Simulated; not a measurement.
# Geometry relaxation of C₃H₆

- system: C₃H₆
- method: RKS PBE0-D4/def2-TZVP

Figures and captions count atoms from 1; the log counts them from 0 in places.

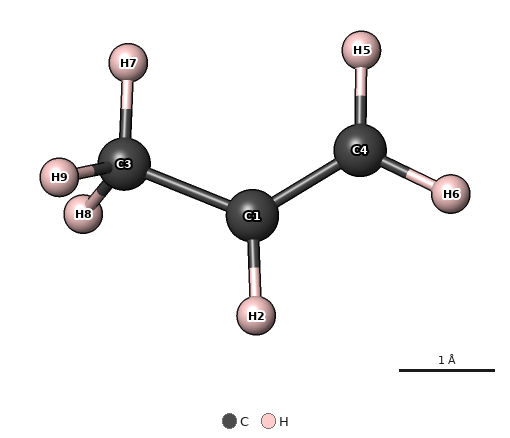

The starting structure (ball-and-stick view, seen at a tilt; atoms are numbered from 1 in the order of the input). Bond lengths as drawn: C–C 1.33 to 1.49 Å and C–H 1.08 to 1.09 Å.

**The input**
```yaml
crystal:
  periodic: [false, false, false]
  atoms:
    - {symbol: C, position_ang: [0.857662, 0.018422, -0.801455]}
    - {symbol: H, position_ang: [0.445254, 0.127135, -1.803146]}
    - {symbol: C, position_ang: [0.777625, -1.343719, -0.206199]}
    - {symbol: C, position_ang: [1.370572, 1.087736, -0.205971]}
    - {symbol: H, position_ang: [1.795344, 1.029969, 0.792057]}
    - {symbol: H, position_ang: [1.393304, 2.054722, -0.695258]}
    - {symbol: H, position_ang: [1.239134, -1.375368, 0.782910]}
    - {symbol: H, position_ang: [-0.267373, -1.654935, -0.111849]}
    - {symbol: H, position_ang: [1.277637, -2.079045, -0.844046]}
basis:
  gaussian: {orbitals: def2-TZVP}
hamiltonian: {xc: pbe0, dispersion: d4}
relax: {f_tol: 0.005, max_steps: 200}
```

Hardware: 4 threads of AMD EPYC, 31 GiB of memory available, shared host.

Launch command:
```bash
dft run in.yaml --threads 4 --pin off --events-out ev --progress --plain --max-ram 9574MiB
```

**Output**
```
Functional definition: PBE0
  name "PBE0"
  cite "Adamo & Barone, J. Chem. Phys. 110, 6158 (1999) doi:10.1063/1.478522"
  cite "Perdew, Burke & Ernzerhof, Phys. Rev. Lett. 77, 3865 (1996) doi:10.1103/PhysRevLett.77.3865"
  parent pbe
  parameter a = 0.25
  parameter kappa = 0.804
  parameter beta = 0.06672455060314922
  exchange = (1 - a)*pbe_x(kappa = kappa, mu = beta*pi^2/3) + a*exact_x
  correlation = pbe_c(beta = beta)
804 factors; their error is unknown
mean field evaluation 1: about -3198.1394 eV, gradient 5.5e1 eV
mean field evaluation 2: about -3196.5227 eV, gradient 5.9e1 eV
mean field evaluation 4: about -3205.3747 eV, gradient 4.2e0 eV
mean field evaluation 8: about -3205.4144 eV, gradient 3.4e-2 eV
mean field evaluation 16: about -3205.4026 eV, gradient 3.5e-5 eV
mean field -3205.40263765 eV, -117.7963742337 hartree, gradient 3.5e-5 eV, S^2 0.000000; 0 other end points of the search recorded, 0 dependent functions left out
the calculation of the forces begins
reference -3205.40266488 eV, -117.7963752344 hartree; 12, 12 occupied and 117, 117 virtual orbitals, 804 factors
relax step   1: F+E_penalty+E_count = -3205.49645631 eV  Δ(F+E_penalty+E_count) = +0.000e0 eV  max|allowed force component| = 1.394e-1 eV/Å  Δτ_max = 0.0000 Å  (25 SCF iters, accepted)
these checks for a lower state are left out or cut short: starts, cluster_reference, orbital_swaps, neighbouring_geometries, increment
804 factors; their error is unknown
mean field -3205.40327387 eV, -117.7963976143 hartree, gradient 6.5e-6 eV, S^2 0.000000; 0 other end points of the search recorded, 0 dependent functions left out
the calculation of the forces begins
reference -3205.40330110 eV, -117.7963986152 hartree; 12, 12 occupied and 117, 117 virtual orbitals, 804 factors
relax step   2: F+E_penalty+E_count = -3205.49708981 eV  Δ(F+E_penalty+E_count) = -6.335e-4 eV  max|allowed force component| = 5.693e-2 eV/Å  Δτ_max = 0.0101 Å  (30 SCF iters, accepted)
these checks for a lower state are left out or cut short: starts, cluster_reference, orbital_swaps, neighbouring_geometries, increment
804 factors; their error is unknown
mean field -3205.40357810 eV, -117.7964087945 hartree, gradient 6.5e-6 eV, S^2 0.000000; 0 other end points of the search recorded, 0 dependent functions left out
the calculation of the forces begins
reference -3205.40360533 eV, -117.7964097954 hartree; 12, 12 occupied and 117, 117 virtual orbitals, 804 factors
relax step   3: F+E_penalty+E_count = -3205.49739615 eV  Δ(F+E_penalty+E_count) = -3.063e-4 eV  max|allowed force component| = 1.722e-2 eV/Å  Δτ_max = 0.0067 Å  (31 SCF iters, accepted)
these checks for a lower state are left out or cut short: starts, cluster_reference, orbital_swaps, neighbouring_geometries, increment
804 factors; their error is unknown
mean field evaluation 32: about -3205.4153 eV, gradient 3.0e-4 eV
mean field -3205.40363240 eV, -117.7964107900 hartree, gradient 6.5e-6 eV, S^2 0.000000; 0 other end points of the search recorded, 0 dependent functions left out
the calculation of the forces begins
reference -3205.40365964 eV, -117.7964117910 hartree; 12, 12 occupied and 117, 117 virtual orbitals, 804 factors
relax step   4: F+E_penalty+E_count = -3205.49745564 eV  Δ(F+E_penalty+E_count) = -5.949e-5 eV  max|allowed force component| = 1.189e-2 eV/Å  Δτ_max = 0.0033 Å  (31 SCF iters, accepted)
these checks for a lower state are left out or cut short: starts, cluster_reference, orbital_swaps, neighbouring_geometries, increment
804 factors; their error is unknown
mean field -3205.40368332 eV, -117.7964126615 hartree, gradient 6.5e-6 eV, S^2 0.000000; 0 other end points of the search recorded, 0 dependent functions left out
the calculation of the forces begins
reference -3205.40371056 eV, -117.7964136625 hartree; 12, 12 occupied and 117, 117 virtual orbitals, 804 factors
relax step   5: F+E_penalty+E_count = -3205.49751463 eV  Δ(F+E_penalty+E_count) = -5.900e-5 eV  max|allowed force component| = 1.460e-2 eV/Å  Δτ_max = 0.0059 Å  (31 SCF iters, accepted)
these checks for a lower state are left out or cut short: starts, cluster_reference, orbital_swaps, neighbouring_geometries, increment
804 factors; their error is unknown
mean field -3205.40371854 eV, -117.7964139558 hartree, gradient 6.5e-6 eV, S^2 0.000000; 0 other end points of the search recorded, 0 dependent functions left out
the calculation of the forces begins
reference -3205.40374578 eV, -117.7964149569 hartree; 12, 12 occupied and 117, 117 virtual orbitals, 804 factors
relax step   6: F+E_penalty+E_count = -3205.49755375 eV  Δ(F+E_penalty+E_count) = -3.911e-5 eV  max|allowed force component| = 1.413e-2 eV/Å  Δτ_max = 0.0063 Å  (31 SCF iters, accepted)
these checks for a lower state are left out or cut short: starts, cluster_reference, orbital_swaps, neighbouring_geometries, increment
804 factors; their error is unknown
mean field -3205.40373600 eV, -117.7964145974 hartree, gradient 6.5e-6 eV, S^2 0.000000; 0 other end points of the search recorded, 0 dependent functions left out
the calculation of the forces begins
reference -3205.40376324 eV, -117.7964155985 hartree; 12, 12 occupied and 117, 117 virtual orbitals, 804 factors
relax step   7: F+E_penalty+E_count = -3205.49756825 eV  Δ(F+E_penalty+E_count) = -1.451e-5 eV  max|allowed force component| = 6.833e-3 eV/Å  Δτ_max = 0.0033 Å  (31 SCF iters, accepted)
these checks for a lower state are left out or cut short: starts, cluster_reference, orbital_swaps, neighbouring_geometries, increment
804 factors; their error is unknown
mean field evaluation 64: about -3205.4037 eV, gradient 6.4e-6 eV
mean field -3205.40374118 eV, -117.7964147878 hartree, gradient 6.5e-6 eV, S^2 0.000000; 0 other end points of the search recorded, 0 dependent functions left out
the calculation of the forces begins
reference -3205.40376843 eV, -117.7964157889 hartree; 12, 12 occupied and 117, 117 virtual orbitals, 804 factors
relax step   8: F+E_penalty+E_count = -3205.49757018 eV  Δ(F+E_penalty+E_count) = -1.923e-6 eV  max|allowed force component| = 1.616e-3 eV/Å  Δτ_max = 0.0008 Å  (31 SCF iters, accepted)
```

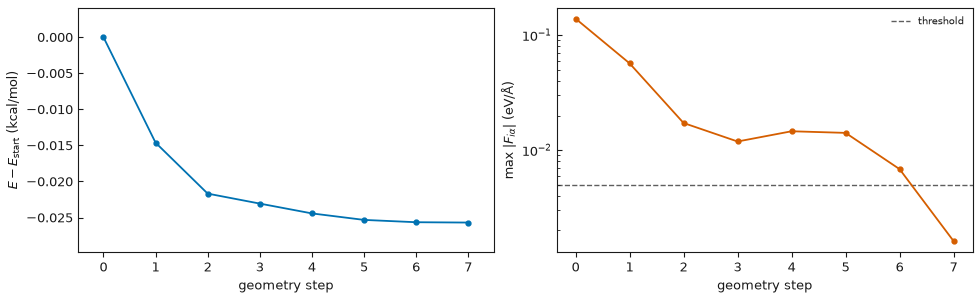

Progress of the relaxation, step by step (the first geometry is step 0 here and step 1 in the log).

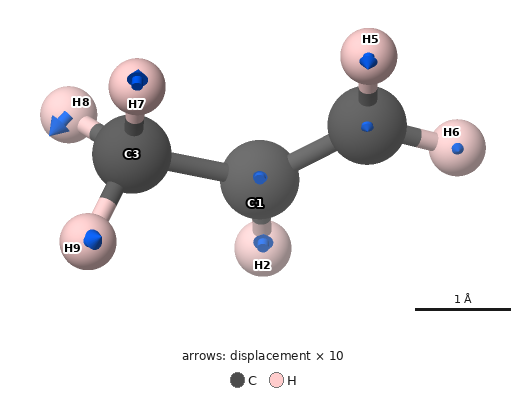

The starting structure with the displacements as blue arrows, magnified 10 times (ball-and-stick view, seen at a tilt). The two geometries are laid on each other by the best rigid fit. The largest move after the best rigid fit is that of H8, 0.031 Å. By element the largest moves are H 0.031 Å, C 0.012 Å. Over 7 geometry steps the energy falls by 0.03 kcal/mol. The largest force component goes from 0.14 to 0.0016 eV/Å. (Atoms are counted from 1 in the order of the input.)

```
804 factors; their error is unknown
mean field -3205.40374118 eV, -117.7964147878 hartree, gradient 6.5e-6 eV, S^2 0.000000; 1 other end points of the search recorded, 0 dependent functions left out
the calculation of the forces begins
reference -3205.40376843 eV, -117.7964157889 hartree; 12, 12 occupied and 117, 117 virtual orbitals, 804 factors
Total energy: -3205.49759742 eV, -117.7998639408 hartree
Atom 0 at     0.847137     0.023783    -0.799852 Å, force     0.001616     0.000261     0.000932 eV/Å
Atom 1 at     0.425520     0.135989    -1.797175 Å, force     0.000642     0.000221    -0.000571 eV/Å
Atom 2 at     0.774602    -1.340197    -0.205379 Å, force    -0.001214    -0.000255     0.000348 eV/Å
Atom 3 at     1.378299     1.085121    -0.209751 Å, force    -0.000700    -0.000019    -0.000741 eV/Å
Atom 4 at     1.810461     1.022534     0.784538 Å, force     0.000923    -0.000206    -0.000283 eV/Å
Atom 5 at     1.401306     2.053328    -0.696119 Å, force    -0.000992    -0.000151     0.000259 eV/Å
Atom 6 at     1.217723    -1.365284     0.792006 Å, force    -0.000139    -0.000115    -0.000152 eV/Å
Atom 7 at    -0.263023    -1.680437    -0.129160 Å, force     0.000234    -0.000483     0.000126 eV/Å
Atom 8 at     1.297133    -2.069920    -0.832065 Å, force    -0.000370     0.000748     0.000082 eV/Å
Dipole moment:    -0.026246    -0.081993    -0.012846 e Å
```

**Trajectory as extended XYZ (Å, eV, eV/Å), 8 frames, from step=1 to step=8**
```
9
Properties=species:S:1:pos:R:3:forces:R:3 step=1 energy=-3205.49646
C     0.8577    0.0184   -0.8015    0.0186   0.1394   0.0213
H     0.4453    0.1271   -1.8031    0.0049   0.0026  -0.0017
C     0.7776   -1.3437   -0.2062    0.0215   0.0518   0.0110
C     1.3706    1.0877   -0.2060    0.0096  -0.0927  -0.0434
H     1.7953    1.0300    0.7921   -0.0124   0.0028  -0.0027
H     1.3933    2.0547   -0.6953   -0.0094  -0.0089   0.0044
H     1.2391   -1.3754    0.7829   -0.0182  -0.0055  -0.0030
H    -0.2674   -1.6549   -0.1118    0.0131  -0.0684   0.0052
H     1.2776   -2.0790   -0.8440   -0.0276  -0.0211   0.0089
9
Properties=species:S:1:pos:R:3:forces:R:3 step=2 energy=-3205.49709
C     0.8540    0.0215   -0.8011    0.0369   0.0224  -0.0210
H     0.4443    0.1307   -1.8039   -0.0086   0.0009   0.0055
C     0.7765   -1.3419   -0.2060   -0.0034   0.0280   0.0095
C     1.3775    1.0861   -0.2093   -0.0569  -0.0132   0.0254
H     1.7935    1.0291    0.7924    0.0181  -0.0028  -0.0119
H     1.3944    2.0549   -0.6948    0.0185  -0.0073  -0.0074
H     1.2367   -1.3731    0.7835   -0.0060   0.0003   0.0011
H    -0.2652   -1.6647   -0.1112    0.0019  -0.0216  -0.0004
H     1.2775   -2.0776   -0.8424   -0.0006  -0.0067  -0.0009
9
Properties=species:S:1:pos:R:3:forces:R:3 step=3 energy=-3205.49740
C     0.8518    0.0228   -0.8009    0.0070  -0.0106  -0.0172
H     0.4414    0.1325   -1.8033   -0.0096  -0.0001   0.0062
C     0.7759   -1.3410   -0.2059   -0.0084   0.0129   0.0062
C     1.3743    1.0867   -0.2080    0.0053  -0.0020   0.0110
H     1.7982    1.0270    0.7902   -0.0015   0.0019  -0.0029
H     1.3980    2.0542   -0.6958    0.0010  -0.0006   0.0007
H     1.2326   -1.3709    0.7852   -0.0013   0.0019   0.0018
H    -0.2640   -1.6707   -0.1142   -0.0005  -0.0023  -0.0027
H     1.2811   -2.0758   -0.8402    0.0080  -0.0011  -0.0031
9
Properties=species:S:1:pos:R:3:forces:R:3 step=4 energy=-3205.49746
C     0.8517    0.0229   -0.8014   -0.0097  -0.0107  -0.0058
H     0.4383    0.1334   -1.8024   -0.0033  -0.0010   0.0030
C     0.7757   -1.3406   -0.2058   -0.0042   0.0023   0.0017
C     1.3747    1.0863   -0.2081    0.0119   0.0027   0.0047
H     1.7999    1.0259    0.7893   -0.0015   0.0010  -0.0013
H     1.3988    2.0539   -0.6956   -0.0006   0.0009   0.0011
H     1.2302   -1.3693    0.7862   -0.0003   0.0015   0.0011
H    -0.2637   -1.6726   -0.1163    0.0004   0.0036  -0.0038
H     1.2835   -2.0750   -0.8387    0.0074  -0.0003  -0.0008
9
Properties=species:S:1:pos:R:3:forces:R:3 step=5 energy=-3205.49752
C     0.8503    0.0232   -0.8016   -0.0146  -0.0074   0.0060
H     0.4333    0.1345   -1.8009    0.0009  -0.0004   0.0002
C     0.7752   -1.3400   -0.2057   -0.0008  -0.0107  -0.0027
C     1.3758    1.0856   -0.2086    0.0106   0.0072  -0.0039
H     1.8036    1.0240    0.7876   -0.0008  -0.0007   0.0011
H     1.3999    2.0535   -0.6953   -0.0010   0.0019   0.0006
H     1.2258   -1.3668    0.7883   -0.0002   0.0006  -0.0001
H    -0.2634   -1.6758   -0.1207    0.0022   0.0072  -0.0036
H     1.2885   -2.0732   -0.8360    0.0037   0.0024   0.0025
9
Properties=species:S:1:pos:R:3:forces:R:3 step=6 energy=-3205.49755
C     0.8484    0.0235   -0.8011   -0.0065  -0.0014   0.0100
H     0.4284    0.1354   -1.7991    0.0017   0.0008  -0.0010
C     0.7748   -1.3398   -0.2056    0.0001  -0.0141  -0.0034
C     1.3772    1.0850   -0.2092    0.0039   0.0060  -0.0084
H     1.8077    1.0225    0.7857    0.0000  -0.0015   0.0019
H     1.4009    2.0533   -0.6953   -0.0010   0.0012   0.0001
H     1.2210   -1.3650    0.7905   -0.0008  -0.0004  -0.0011
H    -0.2631   -1.6787   -0.1256    0.0032   0.0051  -0.0019
H     1.2939   -2.0713   -0.8334   -0.0006   0.0042   0.0037
9
Properties=species:S:1:pos:R:3:forces:R:3 step=7 energy=-3205.49757
C     0.8474    0.0237   -0.8003   -0.0001   0.0012   0.0059
H     0.4260    0.1358   -1.7977    0.0004   0.0010  -0.0007
C     0.7746   -1.3400   -0.2054    0.0005  -0.0068  -0.0017
C     1.3781    1.0850   -0.2096   -0.0006   0.0020  -0.0049
H     1.8103    1.0222    0.7846    0.0000  -0.0007   0.0010
H     1.4009    2.0534   -0.6956    0.0000  -0.0003  -0.0003
H     1.2182   -1.3648    0.7918   -0.0006  -0.0004  -0.0007
H    -0.2631   -1.6801   -0.1285    0.0018   0.0016  -0.0005
H     1.2966   -2.0702   -0.8321   -0.0014   0.0024   0.0019
9
Properties=species:S:1:pos:R:3:forces:R:3 step=8 energy=-3205.49757
C     0.8471    0.0238   -0.7999    0.0016   0.0003   0.0009
H     0.4255    0.1360   -1.7972    0.0006   0.0002  -0.0006
C     0.7746   -1.3402   -0.2054   -0.0012  -0.0003   0.0003
C     1.3783    1.0851   -0.2098   -0.0007   0.0000  -0.0007
H     1.8105    1.0225    0.7845    0.0009  -0.0002  -0.0003
H     1.4013    2.0533   -0.6961   -0.0010  -0.0002   0.0003
H     1.2177   -1.3653    0.7920   -0.0001  -0.0001  -0.0002
H    -0.2630   -1.6804   -0.1292    0.0002  -0.0005   0.0001
H     1.2971   -2.0699   -0.8321   -0.0004   0.0007   0.0001
```

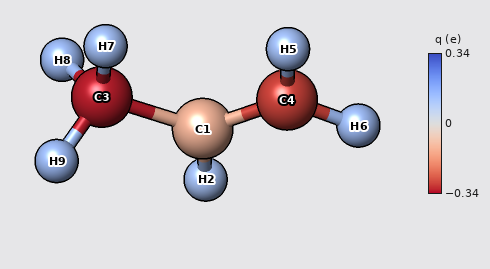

Mulliken charges, as the colour of each atom (ball-and-stick view, seen at a tilt; atoms are numbered from 1 in the order of the input; Mulliken charges depend strongly on the basis). By element: C −0.32 to −0.11 and H +0.11 to +0.13 e.

**Results in brief**

| quantity | value |
| --- | --- |
| outcome | converged |
| total energy | −3205.4976 eV |
| mean-field energy | −3205.4038 eV |
| dispersion energy | −0.0938 eV |
| SCF solution under orbital rotations | stable |
| largest force (length of the vector) at the end | 0.002 eV/Å |
| dipole moment | 0.42 D |
| wall time | 3.4 s (CPU time 12 s) |
| peak memory | 0.5 GiB |
